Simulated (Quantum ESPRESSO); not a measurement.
# TlBr (Pm-3m): a volume series of phonon spectra

Which modes of TlBr drive its thermal expansion?

Calculated with Quantum ESPRESSO 7.5; DFT PBE, scalar-relativistic, plane waves, GBRV ultrasoft pseudopotentials.

## (1) Starting point

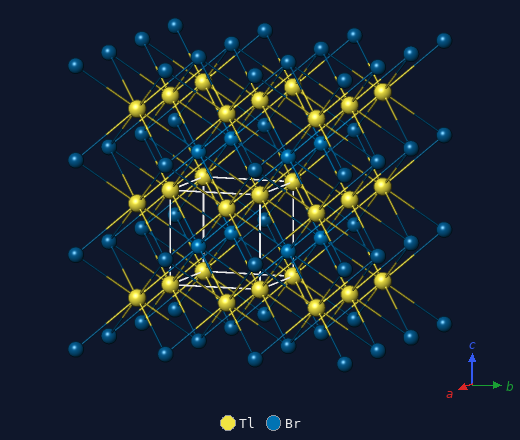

Start, viewed slightly off an axis; thallium yellow, bromine blue. 2×2×2 cells are drawn. Some periodic images of atoms are drawn too.

## (2) Probe on a coarse mesh

Before spending time, one coarse run tells the gap and the pressure of the starting cell.

Input file probe.in:

```
 &control
    calculation='scf',
    prefix='x',
    outdir='./tmp',
    pseudo_dir='./pseudo',
    tprnfor=.true.,
    tstress=.true.,
    verbosity='high',
 /
 &system
    ibrav=0,
    nat=2,
    ntyp=2,
    ecutwfc=40.0,
    ecutrho=240.0,
    occupations='smearing',
    smearing='gaussian',
    degauss=0.01,
 /
 &electrons
    conv_thr=1.0d-07,
    mixing_beta=0.7,
    electron_maxstep=100,
 /
ATOMIC_SPECIES
 Tl    204.3800  Tl.upf
 Br     79.9040  Br.upf
CELL_PARAMETERS angstrom
     3.980000000    0.000000000    0.000000000
     0.000000000    3.980000000    0.000000000
     0.000000000    0.000000000    3.980000000
ATOMIC_POSITIONS crystal
 Tl     0.000000000   0.000000000   0.000000000
 Br     0.500000000   0.500000000   0.500000000
K_POINTS automatic
 4 4 4 0 0 0
```

Started as:

```
OMP_NUM_THREADS=1 mpirun -n 8 pw.x -nk 8 -in probe.in > probe.out
```

The program printed:

```text
Program PWSCF v.7.5

     This program is part of the open-source Quantum ESPRESSO suite
     for quantum simulation of materials; please cite
         "P. Giannozzi et al., J. Phys.:Condens. Matter 21 395502 (2009);
         "P. Giannozzi et al., J. Phys.:Condens. Matter 29 465901 (2017);
         "P. Giannozzi et al., J. Chem. Phys. 152 154105 (2020);
     in publications or presentations arising from this work. More details at

     Message from routine setup:
     using ibrav=0 with symmetry is DISCOURAGED, use correct ibrav instead

     G-vector sticks info
     --------------------
     sticks:   dense  smooth     PW     G-vecs:    dense   smooth      PW
     Sum        1085     725    221                26745    14531    2517

     Using Slab Decomposition

     bravais-lattice index     =            0
     lattice parameter (alat)  =       7.5211  a.u.
     unit-cell volume          =     425.4473 (a.u.)^3
     number of atoms/cell      =            2
     number of atomic types    =            2
     number of electrons       =        20.00
     number of Kohn-Sham states=           14
     kinetic-energy cutoff     =      40.0000  Ry
     charge density cutoff     =     240.0000  Ry
     scf convergence threshold =      1.0E-07
     mixing beta               =       0.7000
     number of iterations used =            8  plain     mixing
     Exchange-correlation=  SLA  PW   PBX  PBC
                           (   1   4   3   4   0   0   0)

     celldm(1)=   7.521110  celldm(2)=   0.000000  celldm(3)=   0.000000
     celldm(4)=   0.000000  celldm(5)=   0.000000  celldm(6)=   0.000000

     crystal axes: (cart. coord. in units of alat)
               a(1) = (   1.000000   0.000000   0.000000 )
               a(2) = (   0.000000   1.000000   0.000000 )
               a(3) = (   0.000000   0.000000   1.000000 )

     reciprocal axes: (cart. coord. in units 2 pi/alat)
               b(1) = (  1.000000  0.000000  0.000000 )
               b(2) = (  0.000000  1.000000  0.000000 )
               b(3) = (  0.000000  0.000000  1.000000 )

     PseudoPot. # 1 for Tl read from file:
     ./pseudo/Tl.upf
     Pseudo is Ultrasoft + core correction, Zval = 13.0
     Using radial grid of  899 points,  6 beta functions with:
                l(1) =   0
                l(2) =   0
                l(3) =   1
                l(4) =   1
                l(5) =   2
                l(6) =   2
     Q(r) pseudized with  6 coefficients,  rinner =    1.100   1.100   1.100
                                                       1.100   1.100

     PseudoPot. # 2 for Br read from file:
     ./pseudo/Br.upf
     Pseudo is Ultrasoft + core correction, Zval =  7.0
     Using radial grid of  879 points,  6 beta functions with:
                l(1) =   0
                l(2) =   0
                l(3) =   1
                l(4) =   1
                l(5) =   2
                l(6) =   2
     Q(r) pseudized with  8 coefficients,  rinner =    1.100   1.100   1.100
                                                       1.100   1.100

     atomic species   valence    mass     pseudopotential
     Tl               13.00   204.38000     Tl( 1.00)
     Br                7.00    79.90400     Br( 1.00)

     48 Sym. Ops., with inversion, found

                                    s                        frac. trans.

      isym =  1     identity

 cryst.   s( 1) = (     1          0          0      )
                  (     0          1          0      )
                  (     0          0          1      )

 cart.    s( 1) = (  1.0000000  0.0000000  0.0000000 )
                  (  0.0000000  1.0000000  0.0000000 )
                  (  0.0000000  0.0000000  1.0000000 )

      isym =  2     180 deg rotation - cart. axis [0,0,1]

 cryst.   s( 2) = (    -1          0          0      )
                  (     0         -1          0      )
                  (     0          0          1      )

 cart.    s( 2) = ( -1.0000000  0.0000000  0.0000000 )
                  (  0.0000000 -1.0000000  0.0000000 )
                  (  0.0000000  0.0000000  1.0000000 )

      isym =  3     180 deg rotation - cart. axis [0,1,0]

 cryst.   s( 3) = (    -1          0          0      )
                  (     0          1          0      )
                  (     0          0         -1      )

 cart.    s( 3) = ( -1.0000000  0.0000000  0.0000000 )
                  (  0.0000000  1.0000000  0.0000000 )
                  (  0.0000000  0.0000000 -1.0000000 )

      isym =  4     180 deg rotation - cart. axis [1,0,0]

 cryst.   s( 4) = (     1          0          0      )
                  (     0         -1          0      )
                  (     0          0         -1      )

 cart.    s( 4) = (  1.0000000  0.0000000  0.0000000 )
                  (  0.0000000 -1.0000000  0.0000000 )
                  (  0.0000000  0.0000000 -1.0000000 )

      isym =  5     180 deg rotation - cart. axis [1,1,0]

 cryst.   s( 5) = (     0          1          0      )
[...]
cart.    s( 5) = (  0.0000000  1.0000000  0.0000000 )
[...]
isym =  6     180 deg rotation - cart. axis [1,-1,0]

 cryst.   s( 6) = (     0         -1          0      )
[...]
cart.    s( 6) = (  0.0000000 -1.0000000  0.0000000 )
[...]
isym =  7      90 deg rotation - cart. axis [0,0,-1]

 cryst.   s( 7) = (     0         -1          0      )
[...]
cart.    s( 7) = (  0.0000000  1.0000000  0.0000000 )
[...]
isym =  8      90 deg rotation - cart. axis [0,0,1]

 cryst.   s( 8) = (     0          1          0      )
[...]
cart.    s( 8) = (  0.0000000 -1.0000000  0.0000000 )
[...]
isym =  9     180 deg rotation - cart. axis [1,0,1]

 cryst.   s( 9) = (     0          0          1      )
[...]
cart.    s( 9) = (  0.0000000  0.0000000  1.0000000 )
[...]
isym = 10     180 deg rotation - cart. axis [-1,0,1]

 cryst.   s(10) = (     0          0         -1      )
[...]
cart.    s(10) = (  0.0000000  0.0000000 -1.0000000 )
[...]
isym = 11      90 deg rotation - cart. axis [0,1,0]

 cryst.   s(11) = (     0          0         -1      )
[...]
cart.    s(11) = (  0.0000000  0.0000000  1.0000000 )
[...]
isym = 12      90 deg rotation - cart. axis [0,-1,0]

 cryst.   s(12) = (     0          0          1      )
[...]
k = 0.0000 0.0000 0.2500 (  1815 PWs)   bands (ev):

    -8.3153  -4.8151  -4.7550  -4.6735  -4.6735  -4.6406   0.1840   4.2361
     4.2361   4.3782   9.3739  11.7764  11.7764  12.6971

     occupation numbers
     1.0000   1.0000   1.0000   1.0000   1.0000   1.0000   1.0000   1.0000
     1.0000   1.0000   0.0000   0.0000   0.0000   0.0000

          k = 0.0000 0.0000-0.5000 (  1840 PWs)   bands (ev):

    -8.1928  -4.8106  -4.7039  -4.7039  -4.6931  -4.6380  -0.2469   4.5017
     4.5017   5.2952   7.1517  11.0554  11.0554  13.3130

     occupation numbers
     1.0000   1.0000   1.0000   1.0000   1.0000   1.0000   1.0000   1.0000
     1.0000   1.0000   0.0000   0.0000   0.0000   0.0000

          k = 0.0000 0.2500 0.2500 (  1835 PWs)   bands (ev):

    -8.2278  -4.7828  -4.7128  -4.6781  -4.6711  -4.6650   0.3003   3.1163
     4.3844   4.9292   8.9166  10.7394  11.7817  13.9476

     occupation numbers
     1.0000   1.0000   1.0000   1.0000   1.0000   1.0000   1.0000   1.0000
     1.0000   1.0000   0.0000   0.0000   0.0000   0.0000

          k = 0.0000 0.2500-0.5000 (  1838 PWs)   bands (ev):

    -8.1366  -4.7702  -4.6952  -4.6783  -4.6627  -4.6510   0.2906   3.2028
     4.1749   4.5423   8.6926  10.4063  11.6792  13.9736

     occupation numbers
     1.0000   1.0000   1.0000   1.0000   1.0000   1.0000   1.0000   1.0000
     1.0000   1.0000   0.0000   0.0000   0.0000   0.0000

          k = 0.0000-0.5000-0.5000 (  1772 PWs)   bands (ev):

    -8.0794  -4.7472  -4.6857  -4.6857  -4.6462  -4.5907   1.5334   2.3709
     2.3709   4.5842  10.1650  10.1650  12.6749  13.0042

     occupation numbers
     1.0000   1.0000   1.0000   1.0000   1.0000   1.0000   1.0000   1.0000
     1.0000   1.0000   0.0000   0.0000   0.0000   0.0000

          k = 0.2500 0.2500 0.2500 (  1824 PWs)   bands (ev):

    -8.1475  -4.7127  -4.7127  -4.6984  -4.6984  -4.6549   0.5577   3.4566
     3.4566   4.7212   9.7451   9.7451  10.2034  15.2953

     occupation numbers
     1.0000   1.0000   1.0000   1.0000   1.0000   1.0000   1.0000   1.0000
     1.0000   1.0000   0.0000   0.0000   0.0000   0.0000

          k = 0.2500 0.2500-0.5000 (  1800 PWs)   bands (ev):

    -8.0639  -4.7397  -4.7037  -4.6985  -4.6665  -4.6344   0.8166   3.2322
     3.8740   3.8992   8.7760   8.9351  11.1202  15.0744

     occupation numbers
     1.0000   1.0000   1.0000   1.0000   1.0000   1.0000   1.0000   1.0000
     1.0000   1.0000   0.0000   0.0000   0.0000   0.0000

          k = 0.2500-0.5000-0.5000 (  1800 PWs)   bands (ev):

    -7.9885  -4.7326  -4.7326  -4.7088  -4.6680  -4.5902   1.9382   2.8055
     2.8055   3.9209   8.7122   8.7122   9.4200  15.0123

     occupation numbers
     1.0000   1.0000   1.0000   1.0000   1.0000   1.0000   1.0000   1.0000
     1.0000   1.0000   0.0000   0.0000   0.0000   0.0000

          k =-0.5000-0.5000-0.5000 (  1856 PWs)   bands (ev):

    -7.8916  -4.7786  -4.7786  -4.7786  -4.5893  -4.5893   2.5252   3.3849
     3.3849   3.3849   7.4344   7.4344   7.4344  18.1272

     occupation numbers
     1.0000   1.0000   1.0000   1.0000   1.0000   1.0000   1.0000   1.0000
     1.0000   1.0000   0.0000   0.0000   0.0000   0.0000

     the Fermi energy is     6.2210 ev

!    total energy              =    -191.93251264 Ry
     estimated scf accuracy    <       0.00000001 Ry
     smearing contrib. (-TS)   =      -0.00000000 Ry
     internal energy E=F+TS    =    -191.93251264 Ry

     The total energy is F=E-TS. E is the sum of the following terms:
     one-electron contribution =     -30.65435895 Ry
     hartree contribution      =      28.57740724 Ry
     xc contribution           =     -88.21056442 Ry
     ewald contribution        =    -101.64499651 Ry

     convergence has been achieved in   7 iterations

     negative rho (up, down):  5.072E-02 0.000E+00

     Forces acting on atoms (cartesian axes, Ry/au):

     atom    1 type  1   force =     0.00000000    0.00000000    0.00000000
     atom    2 type  2   force =     0.00000000    0.00000000    0.00000000
     The non-local contrib.  to forces
     atom    1 type  1   force =     0.00000000    0.00000000    0.00000000
     atom    2 type  2   force =     0.00000000    0.00000000    0.00000000
     The ionic contribution  to forces
     atom    1 type  1   force =    -0.00000000   -0.00000000   -0.00000000
     atom    2 type  2   force =     0.00000000    0.00000000    0.00000000
     The local contribution  to forces
     atom    1 type  1   force =    -0.00000000   -0.00000000    0.00000000
     atom    2 type  2   force =     0.00000000    0.00000000    0.00000000
     The core correction contribution to forces
     atom    1 type  1   force =    -0.00000000   -0.00000000    0.00000000
     atom    2 type  2   force =    -0.00000000    0.00000000    0.00000000
     The Hubbard contrib.    to forces
     atom    1 type  1   force =     0.00000000    0.00000000    0.00000000
     atom    2 type  2   force =     0.00000000    0.00000000    0.00000000
     The SCF correction term to forces
     atom    1 type  1   force =     0.00000000    0.00000000    0.00000000
     atom    2 type  2   force =    -0.00000000   -0.00000000    0.00000000

     Total force =     0.000000     Total SCF correction =     0.000000

     Computing stress (Cartesian axis) and pressure

     negative rho (up, down):  5.072E-02 0.000E+00
          total   stress  (Ry/bohr**3)                   (kbar)     P=        5.18
   0.00003523   0.00000000   0.00000000            5.18        0.00        0.00
   0.00000000   0.00003523   0.00000000            0.00        5.18        0.00
   0.00000000   0.00000000   0.00003523            0.00        0.00        5.18

     kinetic stress (kbar)   4987.78      0.00      0.00
                                0.00   4987.78      0.00
                                0.00      0.00   4987.78

     local   stress (kbar)   3623.98     -0.00     -0.00
                               -0.00   3623.98     -0.00
                               -0.00     -0.00   3623.98

     nonloc. stress (kbar)   3614.39      0.00      0.00
                                0.00   3614.39      0.00
                                0.00      0.00   3614.39

     hartree stress (kbar)   3293.70      0.00      0.00
                                0.00   3293.70      0.00
                                0.00      0.00   3293.70

     exc-cor stress (kbar)  20036.47     -0.00     -0.00
                               -0.00  20036.47     -0.00
                               -0.00     -0.00  20036.47

     corecor stress (kbar) -23836.02     -0.00     -0.00
                               -0.00 -23836.02      0.00
                               -0.00      0.00 -23836.02

     ewald   stress (kbar) -11715.12     -0.00     -0.00
                               -0.00 -11715.12     -0.00
                               -0.00     -0.00 -11715.12

     hubbard stress (kbar)      0.00      0.00      0.00
                                0.00      0.00      0.00
                                0.00      0.00      0.00

     DFT-D   stress (kbar)      0.00      0.00      0.00
[...]
XDM     stress (kbar)      0.00      0.00      0.00
[...]
dft-nl  stress (kbar)      0.00      0.00      0.00
                                0.00      0.00      0.00
                                0.00      0.00      0.00

     TS-vdW  stress (kbar)      0.00      0.00      0.00
                                0.00      0.00      0.00
                                0.00      0.00      0.00

     MDB     stress (kbar)      0.00      0.00      0.00
                                0.00      0.00      0.00
                                0.00      0.00      0.00

     3D-RISM stress (kbar)      0.00      0.00      0.00
                                0.00      0.00      0.00
                                0.00      0.00      0.00

     Writing all to output data dir ./tmp/x.save/ :
     XML data file, charge density, pseudopotentials, collected wavefunctions

   JOB DONE.
```

Elapsed: 3.4 s, on 8 MPI ranks of Intel Xeon at 2.70GHz, shared host; 23 s of CPU time.

A gap read on the k-mesh alone can miss the band edges.

Numbers from this step:

* volume per atom: 31.52 Å³
* pressure: 0.518 GPa
* gap on the k-mesh: 1.856 eV

The start is under 0.52 GPa at this level and looks like an insulator or semiconductor on this mesh.

[end of part 1 of 8]

[Logs are printed without paths, hosts, clocks, repeated set-up lines and the standing remarks that a program may print on its own settings, such as how far it seeks lower states.]

[Hosts, paths, dates, database ids (printed as entryN), source tags and the programs' standing remarks are cut or masked in the printed files.]

[A step with changed settings may run another functional than the one named; its input shows which.]

[Of the runs on displaced cells, only some may be shown.]
